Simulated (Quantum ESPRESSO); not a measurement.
# SrPtAs seen along its three axes

SrPtAs, hexagonal, space group P6₃/mmc (No. 194); a = 4.273 Å and c = 8.845 Å. Cell and atoms were relaxed with PBE with D3(BJ) dispersion in Quantum ESPRESSO.

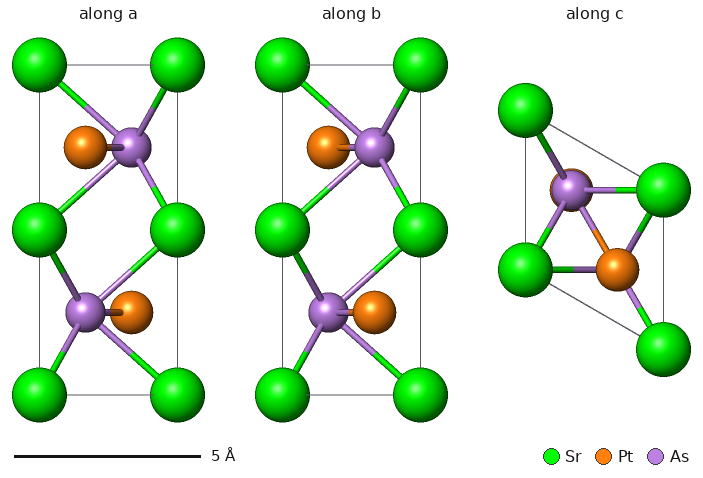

Down c the outline of the cell is a rhombus with angles of 60° and 120°, 4.27 Å on a side. The other two views show the cell's height c = 8.85 Å.

Atoms that lie behind one another merge in such a view: the 16 balls drawn show at 10 places down a, 10 places down b and 6 places down c.

The run (Quantum ESPRESSO's pw.x, cell relaxation, PBE+D3(BJ), SrAsPt, 6 atoms, k-mesh 9×9×4, cutoff 612.3 eV) took 6.8 min on 4 MPI ranks of Arm Neoverse V1, shared host.

[This study's Quantum ESPRESSO runs used version 7.5.]
